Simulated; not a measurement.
**Density-of-states calculation of EuCd2P2 (part 1 of 3)**

- system: EuCd2P2 (disordered cell, 15 atoms in the cell)
- method: DFT PBE, scalar-relativistic, plane waves, PAW, spin-polarised

The structure derives from a Materials Project entry. It belongs to a series of runs on one base structure; here: the glass on a finer mesh. Figures and captions count atoms from 1; the log counts them from 0 in places.

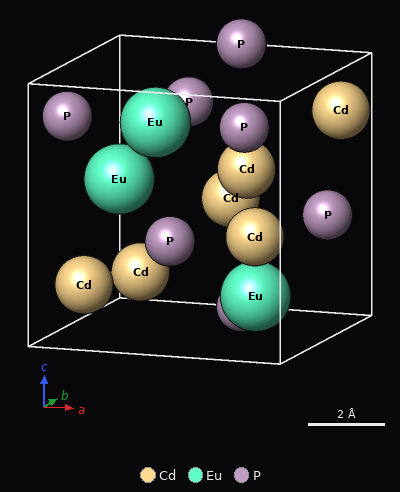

The input geometry (spheres-only view of the cell of the calculation, seen slightly off an axis). An atom can appear more than once, as a periodic image.

### The input
```yaml
crystal:
  lattice:
    - [7.077383415, 0.0, 0.0]
    - [0.0, 7.077383415, 0.0]
    - [0.0, 0.0, 7.077383415]
  atoms:
    - { symbol: Cd, position: [0.1197445219, 0.2790823273, 0.1915394121] }
    - { symbol: Cd, position: [0.1420578872, 0.8347700575, 0.1388409834] }
    - { symbol: Cd, position: [0.6538931841, 0.5854882131, 0.6104071659] }
    - { symbol: Cd, position: [0.4646958207, 0.9331141715, 0.4232006382] }
    - { symbol: Cd, position: [0.9199842848, 0.8864939577, 0.7966170407] }
    - { symbol: Cd, position: [0.8188460786, 0.2228330448, 0.431218706] }
    - { symbol: Eu, position: [0.4095073692, 0.2619375984, 0.8317041896], spin: 7.18 }
    - { symbol: Eu, position: [0.1546764212, 0.5678202356, 0.5426916553], spin: 7.32 }
    - { symbol: Eu, position: [0.6924988116, 0.5781743809, 0.1311126309], spin: 7.38 }
    - { symbol: P, position: [0.5109254226, 0.9232887332, 0.015205042] }
    - { symbol: P, position: [0.4464426741, 0.3198463644, 0.3709540453] }
    - { symbol: P, position: [-0.1184243823, 0.8444702858, 0.4038082132] }
    - { symbol: P, position: [0.3674874452, 0.7407728748, 0.8188905422] }
    - { symbol: P, position: [0.0535297813, 0.2778265666, 0.8286461649] }
    - { symbol: P, position: [0.7599020272, 0.2700124212, 0.834869759] }
basis:
  ecutwfc: 420
kpoints:
  mp_grid: { grid: [2, 2, 2] }
hamiltonian:
  xc: pbe
scf:
  occupations: { method: gaussian, width: 0.05 }
  lower_state_search: "off"
  n_extra_bands: 105
output:
  forces: true
  stress: true
  eigenvalues: true
  populations: true
  hubbard: { sites: [{ species: Eu, l: f }] }
  dos: { projected: true, de: 0.05 }
  bader: true
  write_density: true
  write_potential: true
  elf: true
  volumetric_format: npy
magnetization:
  spin_polarized: true
checkpoint:
  read: start.run
  write: ck
  compress: false
  write_wavefunctions: false
  write_every: 100000
```

Launch command:
```bash
dft run input.yaml --threads 8 --pin off --max-ram 14336MiB --backend cpu --events-out ev --progress --plain --runs-dir out
```

### Output
```
Warning: checkpoint.read: spin seed differs: saved 7569842e2c71…, current 327308eea595…; the loaded state replaces the seed-built initial guess (but the starting_ns of a DFT+U solve that opens without the state's occupation matrices), so the run may converge into the producing seed's basin, or, where the symmetry group that follows from this deck's starting moments and starting_ns does not hold the saved magnetisation, lose that magnetisation at its first build. Where atoms have moved since the state was saved, this difference can also decide whether moments are moved with them. A self-consistent run of this deck without the state starts from its starting moments and, under a DFT+U term, its starting_ns
Eu: projections on atomic orbitals take those of the free atom [Kr 4d10] 4f7 5s2 5p6 5d0 6s2, of charge +0.00 (hamiltonian.pseudopotentials.projection_atoms); the dataset's partial waves leave at most 1.0e-3 of an orbital's norm unspanned inside its sphere
scf.n_extra_bands = 105 over 101 filled bands (N_el = 201.0): the run solves 206 bands
Engine: dft, aarch64-unknown-linux-gnu
Pseudopotentials: kind: paw
Pseudopotential: Cd, paw, valence charge 20, recommended cutoff 420 eV (normal), Cd.paw
Pseudopotential: Eu, paw, valence charge 17, recommended cutoff 420 eV (normal), Eu.paw
Pseudopotential: P, paw, valence charge 5, recommended cutoff 420 eV (normal), P.paw
Functional definition: PBE
  parameter kappa = 0.804
  parameter beta = 0.06672455060314922
  exchange = pbe_x(kappa = kappa, mu = beta*pi^2/3)
  correlation = pbe_c(beta = beta)
Crystal: 15 atoms, lattice volume = 354.502 Å³
Basis set: ecut = 420 eV, 6931 PW (Γ), exchange–correlation on 96×96×96 points (8 copies of the dense FFT grid, shifted against one another)
Bands: 206, of which v1, the nominal top of the filled ones, is band 101 counted from 1 (100 counted from 0)
Symmetry: 1 space group operations
Space group: P1 (ITA 1), of the structure as read, at distance tolerance 7.1e-5 Å
Magnetic group: BNS 1.1 (UNI 1), of the structure as read, at distance tolerance 7.1e-5 Å
k-points: 8
Non-local potential: Cd, projectors of the file, l = 0: 3, l = 1: 2, l = 2: 2, l = 3: 1
Non-local potential: Eu, projectors of the file, l = 0: 3, l = 1: 2, l = 2: 2, l = 3: 3
Non-local potential: P, projectors of the file, l = 0: 2, l = 1: 2, l = 2: 2
PAW form: soft (Blöchl's): semilocal exchange-correlation on the pseudo side does not see the compensation charge
PAW one-centre angular grid: Cd, 590 points (default); XC on 64 Gauss nodes
PAW one-centre angular grid: Eu, 590 points (default); XC on 64 Gauss nodes
PAW one-centre angular grid: P, 110 points (default); XC on 64 Gauss nodes
Initial density: read from a saved state, or passed on in memory by an earlier SCF of this step, an earlier step, the calling program or the single point that the run made first
Stability of the state it starts from, as read at its close in the collinear treatment: not read negative (Ritz values of 1 − χ₀K, real part plus size of imaginary part, from 0.94 to 1.1, by its mixing steps under no symmetry); its run was given moments
Starting moments: Σ|m| = 21.88 μB on 3 of 15 sites; this step starts from the density that it was given
Initial wavefunctions: pseudopotential atomic-orbital guess
Functional: x = pbe(κ = 0.804, μ = 0.2195149727645171), c = pbe(β = 0.06672455060314922)
iter 1 solved again at ethr=2.34e-3 eV; its pass at ethr=3.10e-3 eV (dr2=4.70e0 eV) is discarded
SCF iter   1: F=—  HF=-80364.282568 eV  |F-HF|=—  |Δ(HF+E_count)|=         —  Δρ=3.22e-2 (↑3.22e-2 ↓5.62e-3)  dr2=4.88e0  dr2_m=8.63e-1  M=19.567 μB ∫|m|=20.409 μB  β_m=0.30  ethr=2.34e-3  ⟨swp⟩=5.3  Hψ=21410  notcnv=0
preconditioner: auto → Kerker (q_TF=auto, 2.482 Å⁻¹)  [metal: Δε(μ)=0.023 eV  Ē_g=16.749 eV  σ=0.050 eV  W_gap=0.25  n_scr=80 (ndim 8)  ℏωp=23.9 eV  f_vac=0.011  D(μ)=11.52/eV (n_scr^D=80)]
spin=Collinear: Kerker preconditioning applied to the charge; magnetization (m = ρ↑ − ρ↓) channel mixes plain (no charge-response kernel on spin).
SCF iter   2: F=—  HF=-80364.494546 eV  |F-HF|=—  |Δ(HF+E_count)|=   2.12e-1  Δρ=2.70e-2 (↑2.70e-2 ↓3.40e-3)  dr2=2.69e0  dr2_m=5.62e-1  M=20.767 μB ∫|m|=21.533 μB  β_m=0.23  ethr=2.34e-3  ⟨swp⟩=3.1  Hψ=6394  notcnv=0
SCF iter   3: F=—  HF=-80364.067763 eV  |F-HF|=—  |Δ(HF+E_count)|=   4.27e-1  Δρ=8.98e-3 (↑8.98e-3 ↓3.31e-3)  dr2=4.64e-1  dr2_m=5.77e-2  M=20.313 μB ∫|m|=21.246 μB  β_m=0.44  ethr=1.34e-3  ⟨swp⟩=2.4  Hψ=4537  notcnv=0  defer=978
SCF iter   4: F=—  HF=-80364.211425 eV  |F-HF|=—  |Δ(HF+E_count)|=   1.44e-1  Δρ=3.91e-2 (↑3.91e-2 ↓2.47e-3)  dr2=6.82e0  dr2_m=1.25e0  M=19.883 μB ∫|m|=20.844 μB  β_m=0.36  ethr=2.31e-4  ⟨swp⟩=3.7  Hψ=6173  notcnv=0  defer=974  recentre
SCF iter   5: F=—  HF=-80364.017266 eV  |F-HF|=—  |Δ(HF+E_count)|=   1.94e-1  Δρ=4.89e-3 (↑4.89e-3 ↓2.09e-3)  dr2=1.81e-1  dr2_m=1.72e-2  M=20.171 μB ∫|m|=21.123 μB  β_m=0.33  ethr=2.31e-4  ⟨swp⟩=3.1  Hψ=5348  notcnv=0  defer=1074
SCF iter   6: F=—  HF=-80364.002061 eV  |F-HF|=—  |Δ(HF+E_count)|=   1.52e-2  Δρ=4.63e-3 (↑4.63e-3 ↓8.01e-4)  dr2=1.09e-1  dr2_m=1.77e-2  M=20.179 μB ∫|m|=21.152 μB  β_m=0.25  ethr=9.01e-5  ⟨swp⟩=3.0  Hψ=3696  notcnv=0  defer=1159
SCF iter   7: F=—  HF=-80363.998037 eV  |F-HF|=—  |Δ(HF+E_count)|=   4.02e-3  Δρ=3.57e-3 (↑3.57e-3 ↓5.89e-4)  dr2=6.16e-2  dr2_m=1.06e-2  M=20.190 μB ∫|m|=21.168 μB  β_m=0.35  ethr=5.45e-5  ⟨swp⟩=2.5  Hψ=2761  notcnv=0  defer=1210
preconditioner: auto → Resta (q_TF=auto, 2.482 Å⁻¹)  ε∞=3.0  [insulator: Δε(μ)=0.064 eV  Ē_g=16.758 eV  σ=0.050 eV  W_gap=0.63  n_scr=80 (ndim 8)  ℏωp=23.9 eV  f_vac=0.011  D(μ)=4.89/eV (n_scr^D=26)  ε∞_Penn≈3.0]
spin=Collinear: Resta preconditioning applied to the charge; magnetization (m = ρ↑ − ρ↓) channel mixes plain (no charge-response kernel on spin).
SCF iter   8: F=—  HF=-80363.996095 eV  |F-HF|=—  |Δ(HF+E_count)|=   1.94e-3  Δρ=2.06e-3 (↑2.06e-3 ↓3.10e-4)  dr2=1.96e-2  dr2_m=3.35e-3  M=20.190 μB ∫|m|=21.157 μB  β_m=0.34  ethr=3.07e-5  ⟨swp⟩=3.6  Hψ=2332  notcnv=0  defer=1210
SCF iter   9: F=—  HF=-80363.995664 eV  |F-HF|=—  |Δ(HF+E_count)|=   4.31e-4  Δρ=1.64e-3 (↑1.64e-3 ↓1.59e-4)  dr2=1.08e-2  dr2_m=2.25e-3  M=20.236 μB ∫|m|=21.204 μB  β_m=0.67  ethr=9.77e-6  ⟨swp⟩=2.8  Hψ=3083  notcnv=0  defer=1214
SCF iter  10: F=—  HF=-80363.995159 eV  |F-HF|=—  |Δ(HF+E_count)|=   5.05e-4  Δρ=5.07e-4 (↑5.07e-4 ↓8.08e-5)  dr2=1.14e-3  dr2_m=2.12e-4  M=20.238 μB ∫|m|=21.203 μB  β_m=0.63  ethr=5.39e-6  ⟨swp⟩=2.6  Hψ=2940  notcnv=0  defer=1214
SCF iter  11: F=—  HF=-80363.995135 eV  |F-HF|=—  |Δ(HF+E_count)|=   2.43e-5  Δρ=3.84e-4 (↑3.84e-4 ↓4.31e-5)  dr2=6.31e-4  dr2_m=1.17e-4  M=20.239 μB ∫|m|=21.204 μB  β_m=0.64  ethr=5.67e-7  ⟨swp⟩=1.9  Hψ=2246  notcnv=0  defer=1214
SCF iter  12: F=—  HF=-80363.995078 eV  |F-HF|=—  |Δ(HF+E_count)|=   5.66e-5  Δρ=1.79e-4 (↑1.79e-4 ↓1.41e-5)  dr2=1.32e-4  dr2_m=2.60e-5  M=20.234 μB ∫|m|=21.196 μB  β_m=0.54  ethr=3.14e-7  ⟨swp⟩=1.9  Hψ=2168  notcnv=0  defer=1214
SCF iter  13: F=—  HF=-80363.995084 eV  |F-HF|=—  |Δ(HF+E_count)|=   6.24e-6  Δρ=2.08e-5 (↑2.08e-5 ↓7.89e-6)  dr2=1.94e-6  dr2_m=3.89e-7  M=20.234 μB ∫|m|=21.196 μB  β_m=0.60  ethr=6.57e-8  ⟨swp⟩=1.9  Hψ=2300  notcnv=0  defer=1214
SCF iter  14: F=—  HF=-80363.995470 eV  |F-HF|=—  |Δ(HF+E_count)|=   3.86e-4  Δρ=3.32e-5 (↑3.32e-5 ↓3.94e-6)  dr2=4.99e-6  dr2_m=8.74e-7  M=20.235 μB ∫|m|=21.196 μB  β_m=0.60  ethr=9.66e-10  ⟨swp⟩=2.5  Hψ=3732  notcnv=0  defer=1223
SCF iter  15: F=—  HF=-80363.995470 eV  |F-HF|=—  |Δ(HF+E_count)|=   2.71e-7  Δρ=3.20e-5 (↑3.20e-5 ↓1.97e-6)  dr2=4.71e-6  dr2_m=8.13e-7  M=20.235 μB ∫|m|=21.195 μB  β_m=0.43  ethr=9.66e-10  ⟨swp⟩=2.0  Hψ=3107  notcnv=0  defer=1223
SCF iter  16: F=—  HF=-80363.995470 eV  |F-HF|=—  |Δ(HF+E_count)|=   1.54e-7  Δρ=1.52e-5 (↑1.52e-5 ↓1.13e-6)  dr2=1.04e-6  dr2_m=1.84e-7  M=20.235 μB ∫|m|=21.196 μB  β_m=0.46  ethr=9.66e-10  ⟨swp⟩=1.6  Hψ=1933  notcnv=0  defer=1223
SCF iter  17: F=-80363.995470 eV  HF=-80363.995470 eV  |F-HF|=6.47e-8  |Δ(HF+E_count)|=   2.60e-8  Δρ=3.88e-6 (↑3.88e-6 ↓6.10e-7)  dr2=7.16e-8  dr2_m=1.18e-8  M=20.235 μB ∫|m|=21.196 μB  ethr=4.98e-11  ⟨swp⟩=18.1  Hψ=33049  notcnv=0
SCF 1 converged in 17 iterations: F = -80363.995470 eV  dr2 = 7.16e-8
  greatest PAW one-centre occupation: 1.000 electrons in one spin orbital (limit 2), on the Cd atom at site 0 (counted from 0), in its partial waves of l = 0
```

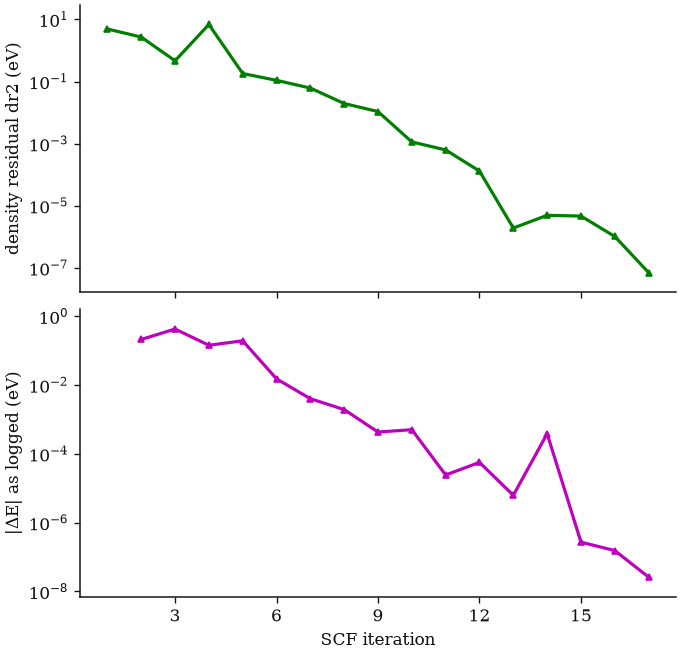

Convergence of the self-consistent field: density residual dr2 and size of the energy change against the SCF iteration. The residual falls unevenly and jumps up by a factor of two or more 2 times on the way down.

```
SCF converged after 17 iterations
Magnetization: 20.2348 μB (110.6174 up, 90.3826 down)
Absolute magnetization: 21.2046 μB (∫|ρ↑−ρ↓|, with the PAW one-centre terms)
Spin contamination: 0.4150 ħ² per cell (⟨S²⟩ above its minimum at these occupations)
Per-site moments (μB) at R_I (Å): [(0.0010470249292701776, 1.0769357701870497), (-0.0013545959294390248, 1.0851166524197564), (-0.0032573750539756524, 1.1292041790667027), (0.0013406778597642058, 1.1405361365068727), (-0.004231353446683554, 1.1587562329335812), (-0.001719713820215366, 1.122534165866492), (6.456239194872613, 1.0232627295017616), (6.6079278381506255, 1.136277272035322), (6.660916417952675, 1.1876961809728674), (-0.02825726962417769, 0.8875512943984926), (-0.06299596746322356, 1.0946192471558964), (-0.03908995629416375, 1.0851166524197564), (-0.03550490437866079, 0.8875512943984926), (-0.04229897328182306, 0.8577188932311547), (-0.04240954918048993, 0.8577188932311547)]
Free energy (F): -80363.995470 eV
Harris-Foulkes:  -80363.995470 eV  (|F-HF|=6.47e-8)
Internal energy: -80363.990382 eV  (E = F + TS)
E sigma→0 (E₀):  -80363.992926 eV
Entropy (-TS):   -0.005088 eV (-0.339 meV/atom)
Fermi energy:    10.812874 eV
--- Per-component energies (eV) ---
  E_band       = -2711.558276
  E_kinetic    = 4524.743964
  E_local      = -28861.893825  (includes V_loc(G=0)·N_el)
  E_nonlocal   = 1789.122499
  E_hartree    = 13038.329594
  E_xc         = -1972.715913
  E_vxc        = -2318.213428  (∫ρ·V_xc dr)
  E_paw        = -47058.434072  (= ΣΔE_a)
  E_vpaw       = -3921.976050  (= ΣTr[D̂ρ^β])
  E_aug_tail   = 0.000098  (compensation charges beyond the density's cutoff)
  E_ewald      = -21823.142727
  E_smearing   = -0.005088  (= −TS)
  E_closure    = 0.000000  (closes the sum)
  Σ components = -80363.995470   (vs F -80363.995470, Δ=0.00e0)
--- Forces (eV/Å), atoms counted from 1 ---
  atom   1  Cd    -0.00744045     0.07642784    -0.03113773
  atom   2  Cd     0.16995119     0.01977974    -0.21176783
  atom   3  Cd     0.12385338     0.10900166     0.01615729
  atom   4  Cd    -0.08401214     0.05318427    -0.16791991
  atom   5  Cd    -0.07914565     0.11760809     0.04137004
  atom   6  Cd    -0.18443672    -0.22631691     0.02090318
  atom   7  Eu    -0.26093769    -0.61629271    -0.38941723
  atom   8  Eu    -0.28837599     0.15224044    -0.09051313
  atom   9  Eu     0.17008375     0.26555857    -0.11059414
  atom  10  P      0.24950657    -0.13755846     0.30025952
  atom  11  P      0.04355437     0.09015082     0.22061967
  atom  12  P     -0.37753159    -0.27544949     0.52533400
  atom  13  P      0.16010387     0.01370211    -0.10601212
  atom  14  P     -0.73217512    -0.06895633     0.29863787
  atom  15  P      1.09699489     0.42690888    -0.31592839
  max |Σ_I F_I| component: 1.15e-5 eV/Å
--- Stress (GPa, compression-positive) ---
        6.999288      -0.021198       0.732781
       -0.021199       0.187787       0.497230
        0.732781       0.497230       0.690476
  P = ⅓ Tr σ = 2.6259 GPa (26.259 kbar)
--- Band table (eV; the first three rows and the last of 16) ---
  k-point 0 ↑: bands = ["-92.1648", "-92.1462", "-92.1225", "-92.0061", "-91.9834", "-91.9349", "-53.2311", "-53.2230", "-53.2190", "-53.2125", "-53.2096", "-53.1865", "-53.1799", "-53.1697", "-53.1460", "-53.0721", "-53.0586", "-53.0547", "-53.0500", "-53.0339", "-53.0266", "-53.0058", "-52.9894", "-52.9757", "-30.5086", "-30.4873", "-30.4270", "-9.8085", "-9.4151", "-9.3393", "-9.3001", "-9.2688", "-9.2593", "-9.2327", "-9.1664", "-9.0728", "-2.0518", "-1.4945", "0.1368", "0.4067",
      "1.3752", "1.4737", "1.4868", "1.5787", "1.6495", "1.7098", "1.7256", "1.7689", "1.7818", "1.8180", "1.8357", "1.8699", "1.9586", "1.9761", "2.0273", "2.0394", "2.0901", "2.1020", "2.1559", "2.1808", "2.2046", "2.2139", "2.2618", "2.2995", "2.3099", "2.3528", "2.3716", "2.4227", "2.5419", "2.8129", "2.8533", "3.1540", "5.3870", "5.7899", "6.0503", "6.4685", "6.4941", "6.9455", "7.0629", "7.3490",
      "7.4040", "7.6816", "7.7984", "8.2847", "8.4712", "8.6562", "8.8273", "8.8827", "9.0435", "9.5221", "10.1266", "10.2153", "10.2522", "10.2736", "10.2986", "10.3586", "10.3850", "10.4048", "10.4053", "10.4299", "10.4362", "10.4448", "10.4593", "10.4650", "10.4718", "10.4772", "10.4896", "10.5017", "10.5139", "10.5172", "10.5994", "10.9739", "11.9581", "12.1748", "12.8060", "12.8904", "13.0408", "13.3060", "13.3979", "13.4418",
      "13.6080", "13.7257", "14.0310", "14.0879", "14.2434", "14.2783", "14.4711", "14.6298", "14.9028", "15.0145", "15.1762", "15.2475", "15.3898", "15.6587", "15.9359", "15.9903", "16.0896", "16.4765", "16.6166", "16.8614", "16.9073", "17.1361", "17.3217", "17.3597", "17.4625", "17.5625", "17.9828", "18.1676", "18.2827", "18.4114", "18.6142", "18.8081", "19.0074", "19.1396", "19.3330", "19.4494", "19.7663", "20.1077", "20.5287", "20.8102",
      "20.8459", "20.9369", "21.3512", "21.7419", "21.8811", "21.9218", "22.1114", "22.1997", "22.3381", "22.5642", "22.6815", "22.9602", "23.2210", "23.5456", "23.5845", "23.9242", "23.9651", "24.3350", "24.3526", "24.4758", "25.0164", "25.1845", "25.3166", "25.4365", "25.6132", "25.8230", "25.9647", "26.0382", "26.1287", "26.3377", "26.5062", "26.8442", "26.8771", "27.0110", "27.3129", "27.5644", "27.5682", "27.7590", "27.8770", "27.9713",
      "28.1177", "28.2743", "28.3448", "28.5856", "28.8417", "28.9412"]
```

The PBE single point behind this (15 atoms in its input) needed 41 s (wall time) on 8 threads of Arm Neoverse V1, with a peak memory of 2.5 GiB. The host was shared with other jobs. The program was a development build.
